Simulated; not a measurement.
# ClFH3N2Nb: a spread of methods and bases

How do the results and run time of ClFH3N2Nb respond when the settings are drawn wide?

The runs use an electronic-structure code, Gaussian basis; the settings change from run to run.

## 1. The relaxed structure

The geometry comes from an earlier relaxation with PBE0-D4 in a triple-zeta def2 set; it is a stationary point, not always the lowest conformer. Nb takes a core potential in def2 sets; no spin-orbit term is included.

SMILES `[NH]=[Nb]([NH2])([F])[Cl]`, 8 atoms, charge 0, spin multiplicity 1.

Atoms are counted from 1 here; the program's logs count them from 0.

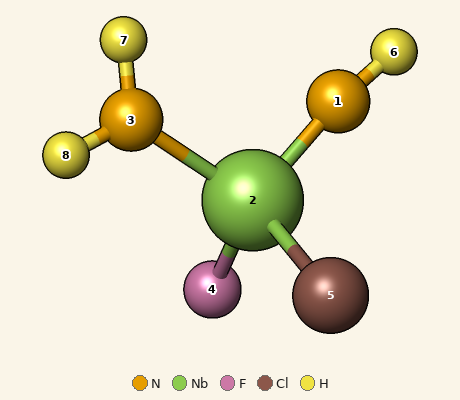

The structure; nitrogen amber, niobium green, fluorine pink, chlorine brown, hydrogen yellow; atoms are numbered from 1 in the order of the file.

## 2. wB97/def2-mTZVP

Options: unrestricted orbitals, atoms shaken by 0.03 Å, finite nuclei, a point charge of -1.00 e beside it, the search for lower states set to off.

The input, in.yaml:

```yaml
crystal:
  periodic: [false, false, false]
  atoms:
    - {symbol: N, position_ang: [-0.915575, 1.125883, 0.675549]}
    - {symbol: Nb, position_ang: [-0.266860, 0.182047, -0.553451]}
    - {symbol: N, position_ang: [0.875332, -1.110791, 0.462819]}
    - {symbol: F, position_ang: [-1.527200, -0.726246, -1.558313]}
    - {symbol: Cl, position_ang: [1.123897, 1.436608, -1.934555]}
    - {symbol: H, position_ang: [-1.436202, 1.805427, 1.330180]}
    - {symbol: H, position_ang: [0.908949, -1.083655, 1.501647]}
    - {symbol: H, position_ang: [1.403741, -1.817029, -0.008146]}
basis:
  gaussian: {orbitals: def2-mTZVP, nuclear_model: gaussian, point_charges: [{charge: -1.00, position_ang: [5.497, -0.871, 0.129]}]}
magnetization: {spin_polarized: true, initial_magnetization: 0}
hamiltonian: {xc: {name: wB97}}
scf: {lower_state_search: off}
output: {forces: true}
```

Started as:

```sh
$ dft run in.yaml --threads 4 --pin off --events-out ev --progress --plain --max-ram 10444MiB
```

Standard output, shortened:

```text
Functional definition: wB97
  name "wB97"
  cite "Chai & Head-Gordon, J. Chem. Phys. 128, 084106 (2008) doi:10.1063/1.2834918"
  cite "Becke, J. Chem. Phys. 107, 8554 (1997) doi:10.1063/1.475007"
[...]
  # The coefficients of nought are those of the uniform gas.
[...]
      + integral(e_c_pw_opposite_spin*poly(b97_u_opposite, 1, cos1, cos2, cos3, cos4))
[...]
1085 factors; their error is unknown
390 factors; integrals over basis functions are off by at most 1.6e-5 eV
[...]
mean field -19824.47823387 eV, -728.5361375807 hartree, gradient 6.8e-6 eV, S^2 0.000000; 0 other end points of the search recorded, 0 dependent functions left out
[...]
reference -19824.47821821 eV, -728.5361370053 hartree; 28, 28 occupied and 93, 93 virtual orbitals, 1085 factors
Total energy: -19824.47821821 eV, -728.5361370053 hartree
Atom 0 at    -0.915575     1.125883     0.675549 Å, force    -2.920717     3.533620     3.829423 eV/Å
Atom 1 at    -0.266860     0.182047    -0.553451 Å, force     4.149731    -2.094177    -0.743326 eV/Å
Atom 2 at     0.875332    -1.110791     0.462819 Å, force    -1.953224     1.596756     0.664376 eV/Å
Atom 3 at    -1.527200    -0.726246    -1.558313 Å, force    -1.539203    -0.808920    -0.969305 eV/Å
Atom 4 at     1.123897     1.436608    -1.934555 Å, force    -0.104710     0.224539    -0.169049 eV/Å
Atom 5 at    -1.436202     1.805427     1.330180 Å, force     1.230705    -1.548089    -1.435489 eV/Å
Atom 6 at     0.908949    -1.083655     1.501647 Å, force     0.481199    -0.391453    -1.382512 eV/Å
Atom 7 at     1.403741    -1.817029    -0.008146 Å, force     0.710096    -0.439915     0.177505 eV/Å
Dipole moment:     0.213221    -0.259257     0.626456 e Å
Checks for a lower state left out: stability, starts, cluster_reference, orbital_swaps, neighbouring_geometries, increment
```

Wall time 4.5 s (4 threads of Arm Neoverse V1, shared host).

Largest force 5.973 eV/Å, dipole 3.41 D, ⟨S²⟩ 0.000.

## 3. wB97/def2-TZVP

Options: the search for lower states set to light.

The input, in.yaml:

```yaml
crystal:
  periodic: [false, false, false]
  atoms:
    - {symbol: N, position_ang: [-0.953942, 1.178880, 0.669055]}
    - {symbol: Nb, position_ang: [-0.233839, 0.182333, -0.554848]}
    - {symbol: N, position_ang: [0.837559, -1.070222, 0.482880]}
    - {symbol: F, position_ang: [-1.553498, -0.725241, -1.537781]}
    - {symbol: Cl, position_ang: [1.117772, 1.459495, -1.933601]}
    - {symbol: H, position_ang: [-1.445250, 1.812493, 1.281906]}
    - {symbol: H, position_ang: [0.937450, -1.091401, 1.485631]}
    - {symbol: H, position_ang: [1.385948, -1.803437, 0.050957]}
basis:
  gaussian: {orbitals: def2-TZVP}
hamiltonian: {xc: {name: wB97}}
scf: {lower_state_search: light}
output: {forces: true}
```

Launched as before.

Standard output, shortened:

```text
Functional definition: wB97
  name "wB97"
  cite "Chai & Head-Gordon, J. Chem. Phys. 128, 084106 (2008) doi:10.1063/1.2834918"
  cite "Becke, J. Chem. Phys. 107, 8554 (1997) doi:10.1063/1.475007"
[...]
  # The coefficients of nought are those of the uniform gas.
[...]
      + integral(e_c_pw_opposite_spin*poly(b97_u_opposite, 1, cos1, cos2, cos3, cos4))
1172 factors; their error is unknown
357 factors; integrals over basis functions are off by at most 2.6e-5 eV
[...]
mean field -19825.95397081 eV, -728.5903699130 hartree, gradient 2.9e-5 eV, S^2 0.000000; 0 other end points of the search recorded, 0 dependent functions left out
[...]
reference -19825.95395450 eV, -728.5903693137 hartree; 28, 28 occupied and 160, 160 virtual orbitals, 1172 factors
Total energy: -19825.95395450 eV, -728.5903693137 hartree
Atom 0 at    -0.953942     1.178880     0.669055 Å, force     0.181529    -0.285270    -0.409824 eV/Å
Atom 1 at    -0.233839     0.182333    -0.554848 Å, force    -0.127744     0.492073     0.629984 eV/Å
Atom 2 at     0.837559    -1.070222     0.482880 Å, force     0.057434    -0.098933    -0.031469 eV/Å
Atom 3 at    -1.553498    -0.725241    -1.537781 Å, force    -0.142700    -0.111668    -0.144422 eV/Å
Atom 4 at     1.117772     1.459495    -1.933601 Å, force     0.026810     0.014596    -0.074042 eV/Å
Atom 5 at    -1.445250     1.812493     1.281906 Å, force    -0.005208     0.001256     0.002745 eV/Å
Atom 6 at     0.937450    -1.091401     1.485631 Å, force     0.003805    -0.004125     0.012070 eV/Å
Atom 7 at     1.385948    -1.803437     0.050957 Å, force     0.006072    -0.007930     0.014959 eV/Å
Dipole moment:     0.145103    -0.264132     0.521949 e Å
```

Wall time 6 s (4 threads of Arm Neoverse V1, shared host); peak memory 0.37 GiB.

Largest force 0.810 eV/Å, dipole 2.89 D.

## 4. BLYP/x2c-TZVPPall

This run has D3(BJ) with three-body dispersion, the search for lower states set to full.

in.yaml, as its differences from that of step 3:

```diff
@@ -12,5 +12,4 @@
 basis:
-  gaussian: {orbitals: def2-TZVP}
-hamiltonian: {xc: {name: wB97}}
-scf: {lower_state_search: light}
-output: {forces: true}
+  gaussian: {orbitals: x2c-TZVPPall}
+hamiltonian: {xc: {name: BLYP}, dispersion: d3bjatm}
+scf: {lower_state_search: full}
```

Launched as before.

Standard output, shortened:

```text
Functional definition: BLYP
  name "BLYP"
  cite "Becke, Phys. Rev. A 38, 3098 (1988) doi:10.1103/PhysRevA.38.3098"
  cite "Lee, Yang & Parr, Phys. Rev. B 37, 785 (1988) doi:10.1103/PhysRevB.37.785"
[...]
1472 factors; their error is unknown
[...]
mean field -122257.70366671 eV, -4492.8877405037 hartree, gradient 7.3e-5 eV, S^2 0.000000; 2 other end points of the search recorded, 0 dependent functions left out
reference -122257.70408795 eV, -4492.8877559838 hartree; 42, 42 occupied and 214, 214 virtual orbitals, 1472 factors
Total energy: -122258.14207400 eV, -4492.9038516743 hartree
Relativity: scalar
```

Run time: 7 s. Hardware: 4 threads of Arm Neoverse V1, shared host; peak memory 0.47 GiB.

## 5. BLYP/ANO-RCC-VTZP

Options: multiplicity 3.

in.yaml, as its differences from that of step 4:

```diff
@@ -12,4 +12,5 @@
 basis:
-  gaussian: {orbitals: x2c-TZVPPall}
-hamiltonian: {xc: {name: BLYP}, dispersion: d3bjatm}
-scf: {lower_state_search: full}
+  gaussian: {orbitals: ANO-RCC-VTZP}
+magnetization: {spin_polarized: true, initial_magnetization: 2}
+hamiltonian: {xc: {name: BLYP}}
+output: {forces: true}
```

Launched as before.

Standard output, shortened:

```text
Functional definition: BLYP
  name "BLYP"
  cite "Becke, Phys. Rev. A 38, 3098 (1988) doi:10.1103/PhysRevA.38.3098"
  cite "Lee, Yang & Parr, Phys. Rev. B 37, 785 (1988) doi:10.1103/PhysRevB.37.785"
[...]
1771 factors; their error is unknown
[...]
mean field -122251.57765330 eV, -4492.6626136631 hartree, gradient 1.9e-6 eV, S^2 2.004628; 10 other end points of the search recorded, 0 dependent functions left out
[...]
reference -122251.57811634 eV, -4492.6626306795 hartree; 43, 41 occupied and 191, 193 virtual orbitals, 1771 factors
Total energy: -122251.57811634 eV, -4492.6626306795 hartree
Relativity: scalar
Atom 0 at    -0.953942     1.178880     0.669055 Å, force    -2.492677     4.179248     4.449568 eV/Å
Atom 1 at    -0.233839     0.182333    -0.554848 Å, force     1.920530    -2.635782    -3.466309 eV/Å
Atom 2 at     0.837559    -1.070222     0.482880 Å, force     0.814523    -1.203140    -0.058135 eV/Å
Atom 3 at    -1.553498    -0.725241    -1.537781 Å, force    -1.120208    -0.923904    -0.969517 eV/Å
Atom 4 at     1.117772     1.459495    -1.933601 Å, force     0.696131     0.800145    -0.728486 eV/Å
Atom 5 at    -1.445250     1.812493     1.281906 Å, force    -0.357709     0.326432     0.130688 eV/Å
Atom 6 at     0.937450    -1.091401     1.485631 Å, force     0.044833    -0.115685     0.536090 eV/Å
Atom 7 at     1.385948    -1.803437     0.050957 Å, force     0.494578    -0.427313     0.106101 eV/Å
Dipole moment:     0.120892    -0.165329     0.699890 e Å
```

It took 81 s on 4 threads of Arm Neoverse V1, shared host; peak memory 1.4 GiB.

Largest force 6.594 eV/Å, dipole 3.50 D, ⟨S²⟩ 2.005.

## 6. PBE0/def2-mTZVPP

This run has multiplicity 3, atoms shaken by 0.08 Å, D3(BJ) with three-body dispersion, high accuracy.

The input, in.yaml:

```yaml
crystal:
  periodic: [false, false, false]
  atoms:
    - {symbol: N, position_ang: [-0.944283, 1.300730, 0.526947]}
    - {symbol: Nb, position_ang: [-0.186991, 0.182774, -0.470357]}
    - {symbol: N, position_ang: [0.691205, -1.125164, 0.388889]}
    - {symbol: F, position_ang: [-1.713680, -0.759823, -1.539900]}
    - {symbol: Cl, position_ang: [1.179170, 1.511325, -1.918080]}
    - {symbol: H, position_ang: [-1.415905, 1.798428, 1.344254]}
    - {symbol: H, position_ang: [0.905275, -1.064120, 1.482833]}
    - {symbol: H, position_ang: [1.274649, -1.860679, -0.184975]}
basis:
  gaussian: {orbitals: def2-mTZVPP}
magnetization: {spin_polarized: true, initial_magnetization: 2}
hamiltonian: {xc: {name: PBE0}, dispersion: d3bjatm}
accuracy: high
output: {forces: true}
```

The command is unchanged.

Standard output, shortened:

```text
Functional definition: PBE0
  name "PBE0"
  cite "Adamo & Barone, J. Chem. Phys. 110, 6158 (1999) doi:10.1063/1.478522"
  cite "Perdew, Burke & Ernzerhof, Phys. Rev. Lett. 77, 3865 (1996) doi:10.1103/PhysRevLett.77.3865"
  parent pbe
[...]
2875 factors; integrals over basis functions are off by at most 5.7e-9 eV
[...]
mean field -19810.60742607 eV, -728.0263947961 hartree, gradient 6.8e-8 eV, S^2 2.006343; 6 other end points of the search recorded, 0 dependent functions left out
[...]
reference -19810.60743217 eV, -728.0263950202 hartree; 29, 27 occupied and 118, 120 virtual orbitals, 2875 factors
Total energy: -19810.78423960 eV, -728.0328925735 hartree
Atom 0 at    -0.944283     1.300730     0.526947 Å, force    -6.548592     9.191353     8.265723 eV/Å
Atom 1 at    -0.186991     0.182774    -0.470357 Å, force     1.014231    -4.951979   -10.809980 eV/Å
Atom 2 at     0.691205    -1.125164     0.388889 Å, force     4.431134    -4.829292     3.412065 eV/Å
Atom 3 at    -1.713680    -0.759823    -1.539900 Å, force     1.628175     0.967867     1.241374 eV/Å
Atom 4 at     1.179170     1.511325    -1.918080 Å, force    -0.024721    -0.173174     0.332572 eV/Å
Atom 5 at    -1.415905     1.798428     1.344254 Å, force     0.912272    -0.914562    -1.298257 eV/Å
Atom 6 at     0.905275    -1.064120     1.482833 Å, force    -0.256215    -0.612948    -3.183133 eV/Å
Atom 7 at     1.274649    -1.860679    -0.184975 Å, force    -1.156285     1.322735     2.039636 eV/Å
Dipole moment:     0.289792    -0.046988     1.194865 e Å
```

It took 24 s on 4 threads of Arm Neoverse V1, shared host; peak memory 0.98 GiB.

Largest force 13.989 eV/Å, dipole 5.91 D, ⟨S²⟩ 2.006.

## 7. r2SCAN0/ANO-RCC-VTZP

Set apart from the defaults: charge -1, multiplicity 2, restricted open-shell orbitals, coordinates scaled by 0.92.

The input, in.yaml:

```yaml
crystal:
  periodic: [false, false, false]
  atoms:
    - {symbol: N, position_ang: [-0.877627, 1.084569, 0.615531]}
    - {symbol: Nb, position_ang: [-0.215132, 0.167746, -0.510460]}
    - {symbol: N, position_ang: [0.770554, -0.984604, 0.444250]}
    - {symbol: F, position_ang: [-1.429219, -0.667222, -1.414758]}
    - {symbol: Cl, position_ang: [1.028350, 1.342736, -1.778913]}
    - {symbol: H, position_ang: [-1.329630, 1.667494, 1.179353]}
    - {symbol: H, position_ang: [0.862454, -1.004089, 1.366781]}
    - {symbol: H, position_ang: [1.275072, -1.659162, 0.046881]}
basis:
  gaussian: {orbitals: ANO-RCC-VTZP}
total_charge: -1
magnetization: {spin_polarized: false, initial_magnetization: 1}
hamiltonian: {xc: {name: r2SCAN0}}
```

Launched as before.

Standard output, shortened:

```text
Functional definition: r2SCAN0
  name "r2SCAN0"
  cite "Bursch, Neugebauer, Ehlert & Grimme, J. Chem. Phys. 156, 134105 (2022) doi:10.1063/5.0086040"
  cite "Furness, Kaplan, Ning, Perdew & Sun, J. Phys. Chem. Lett. 11, 8208 (2020) doi:10.1021/acs.jpclett.0c02405"
  cite "Furness, Kaplan, Ning, Perdew & Sun, J. Phys. Chem. Lett. 11, 9248 (2020) doi:10.1021/acs.jpclett.0c03077"
  parent r2scan
[...]
1945 factors; their error is unknown
[...]
mean field -122244.12545098 eV, -4492.3887502791 hartree, gradient 1.9e-5 eV, S^2 0.750000; 11 other end points of the search recorded, 0 dependent functions left out
reference -122244.12547994 eV, -4492.3887513435 hartree; 43, 42 occupied and 191, 192 virtual orbitals, 1945 factors
Total energy: -122244.12547994 eV, -4492.3887513435 hartree
Relativity: scalar
```

Run time: 71 s. Hardware: 4 threads of Arm Neoverse V1, shared host; peak memory 1.3 GiB.

## 8. rPW86-PBE/def2-mTZVPP

Options: D3(BJ) with three-body dispersion.

The input, in.yaml:

```yaml
crystal:
  periodic: [false, false, false]
  atoms:
    - {symbol: N, position_ang: [-0.953942, 1.178880, 0.669055]}
    - {symbol: Nb, position_ang: [-0.233839, 0.182333, -0.554848]}
    - {symbol: N, position_ang: [0.837559, -1.070222, 0.482880]}
    - {symbol: F, position_ang: [-1.553498, -0.725241, -1.537781]}
    - {symbol: Cl, position_ang: [1.117772, 1.459495, -1.933601]}
    - {symbol: H, position_ang: [-1.445250, 1.812493, 1.281906]}
    - {symbol: H, position_ang: [0.937450, -1.091401, 1.485631]}
    - {symbol: H, position_ang: [1.385948, -1.803437, 0.050957]}
basis:
  gaussian: {orbitals: def2-mTZVPP}
hamiltonian: {xc: {name: rPW86-PBE}, dispersion: d3bjatm}
output: {forces: true}
```

The command is unchanged.

Standard output, shortened:

```text
Functional definition: rPW86-PBE
  name "rPW86-PBE"
  cite "Murray, Lee & Langreth, J. Chem. Theory Comput. 5, 2754 (2009) doi:10.1021/ct900365q"
  cite "Perdew, Burke & Ernzerhof, Phys. Rev. Lett. 77, 3865 (1996) doi:10.1103/PhysRevLett.77.3865"
  parent pbe
[...]
1201 factors; their error is unknown
[...]
mean field -19851.35187456 eV, -729.5237256605 hartree, gradient 5.8e-5 eV, S^2 0.000000; 0 other end points of the search recorded, 0 dependent functions left out
[...]
reference -19851.35204001 eV, -729.5237317407 hartree; 28, 28 occupied and 119, 119 virtual orbitals, 1201 factors
Total energy: -19851.54860749 eV, -729.5309554622 hartree
Atom 0 at    -0.953942     1.178880     0.669055 Å, force    -0.692233     0.976113     1.364770 eV/Å
Atom 1 at    -0.233839     0.182333    -0.554848 Å, force     0.784329    -0.254779    -1.001698 eV/Å
Atom 2 at     0.837559    -1.070222     0.482880 Å, force     0.362700    -0.423337     0.424575 eV/Å
Atom 3 at    -1.553498    -0.725241    -1.537781 Å, force    -0.969752    -0.654077    -0.690617 eV/Å
Atom 4 at     1.117772     1.459495    -1.933601 Å, force     0.452485     0.431611    -0.455786 eV/Å
Atom 5 at    -1.445250     1.812493     1.281906 Å, force    -0.172589     0.204808     0.154114 eV/Å
Atom 6 at     0.937450    -1.091401     1.485631 Å, force     0.055806    -0.039282     0.330597 eV/Å
Atom 7 at     1.385948    -1.803437     0.050957 Å, force     0.179254    -0.241057    -0.125956 eV/Å
Dipole moment:     0.145659    -0.257186     0.520772 e Å
```

It took 3.9 s on 4 threads of Arm Neoverse V1, shared host; peak memory 0.26 GiB.

Largest force 1.815 eV/Å, dipole 2.88 D.

## 9. PBE/def2-TZVPD

Options: atoms shaken by 0.08 Å, a grid of angular degree 47, D3(BJ) dispersion.

The input, in.yaml:

```yaml
crystal:
  periodic: [false, false, false]
  atoms:
    - {symbol: N, position_ang: [-0.946846, 1.183873, 0.701704]}
    - {symbol: Nb, position_ang: [-0.303190, 0.196194, -0.533764]}
    - {symbol: N, position_ang: [0.974561, -1.031591, 0.516379]}
    - {symbol: F, position_ang: [-1.492808, -0.684163, -1.588458]}
    - {symbol: Cl, position_ang: [1.077522, 1.461755, -1.854258]}
    - {symbol: H, position_ang: [-1.371520, 1.902044, 1.137833]}
    - {symbol: H, position_ang: [0.828411, -1.014299, 1.531013]}
    - {symbol: H, position_ang: [1.365643, -1.778224, 0.019110]}
basis:
  gaussian: {orbitals: def2-TZVPD, final_grid: {core_spheres: 20, valence_spheres: 16, degree: 47}}
hamiltonian: {xc: {name: PBE}, dispersion: d3bj}
```

Launched as before.

Standard output:

```text
Functional definition: PBE
  name "PBE"
  cite "Perdew, Burke & Ernzerhof, Phys. Rev. Lett. 77, 3865 (1996) doi:10.1103/PhysRevLett.77.3865"
  parent pbe
  parameter kappa = 0.804
  parameter beta = 0.06672455060314922
  exchange = pbe_x(kappa = kappa, mu = beta*pi^2/3)
  correlation = pbe_c(beta = beta)
1306 factors; their error is unknown
mean field evaluation 1: about -19790.8116 eV, gradient 1.2e2 eV
mean field evaluation 2: about -19532.3991 eV, gradient 3.2e2 eV
mean field evaluation 4: about -19809.5268 eV, gradient 5.9e1 eV
mean field evaluation 8: about -19816.8302 eV, gradient 2.0e0 eV
mean field evaluation 16: about -19816.8217 eV, gradient 8.6e-3 eV
mean field -19816.82172715 eV, -728.2547661486 hartree, gradient 5.4e-5 eV, S^2 0.000000; 0 other end points of the search recorded, 0 dependent functions left out
reference -19816.82180197 eV, -728.2547688982 hartree; 28, 28 occupied and 199, 199 virtual orbitals, 1306 factors
Total energy: -19817.01669620 eV, -728.2619311288 hartree
```

Wall time 3.8 s (4 threads of Arm Neoverse V1, shared host); peak memory 0.34 GiB.

## 10. The runs in one table

```tsv
level	charge	multiplicity	geometry	functions	energy (eV)	time
wB97/def2-mTZVP	0	1	shaken, point charge	121	-19824.478	4.5 s
wB97/def2-TZVP	0	1	relaxed	188	-19825.954	6 s
BLYP/x2c-TZVPPall	0	1	relaxed	256	-122258.142	7 s
BLYP/ANO-RCC-VTZP	0	3	relaxed	234	-122251.578	81 s
PBE0/def2-mTZVPP	0	3	shaken	147	-19810.784	24 s
r2SCAN0/ANO-RCC-VTZP	-1	2	scaled	234	-122244.125	71 s
rPW86-PBE/def2-mTZVPP	0	1	relaxed	147	-19851.549	3.9 s
PBE/def2-TZVPD	0	1	shaken	227	-19817.017	3.8 s
```

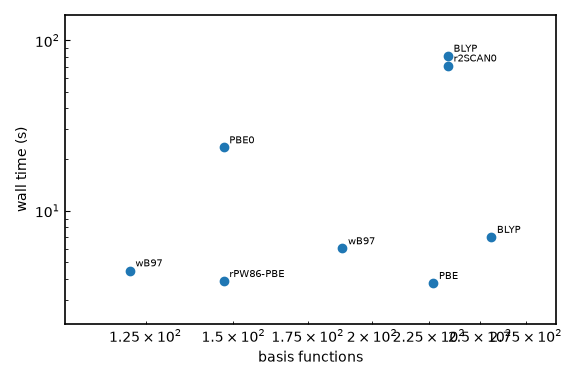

Wall time against the number of basis functions (shared host).

## 11. Results

| quantity | value |
| --- | --- |
| runs | 8 |
| quickest | PBE/def2-TZVPD, 3.8 s |
| slowest | BLYP/ANO-RCC-VTZP, 81 s |
| spread of total energies, same state and geometry | 102432.2 eV |
| dipole, same state and geometry | 2.88 to 2.89 D |

BLYP/ANO-RCC-VTZP took 22 times as long as PBE/def2-TZVPD. The jobs differ in tasks and options as well as level. Total energies at one charge and spin differ by 102432 eV between levels, so only differences within one level mean anything. Some of these runs are scalar-relativistic and others not, which shifts the totals of all-electron atoms past neon by eV; core potentials, where a basis has them, take the core out of the total altogether. At the PBE0-D4/def2-TZVP geometry and in the same state, runs without warnings or point charges leave forces up to 1.82 eV/Å (rPW86-PBE/def2-mTZVPP).
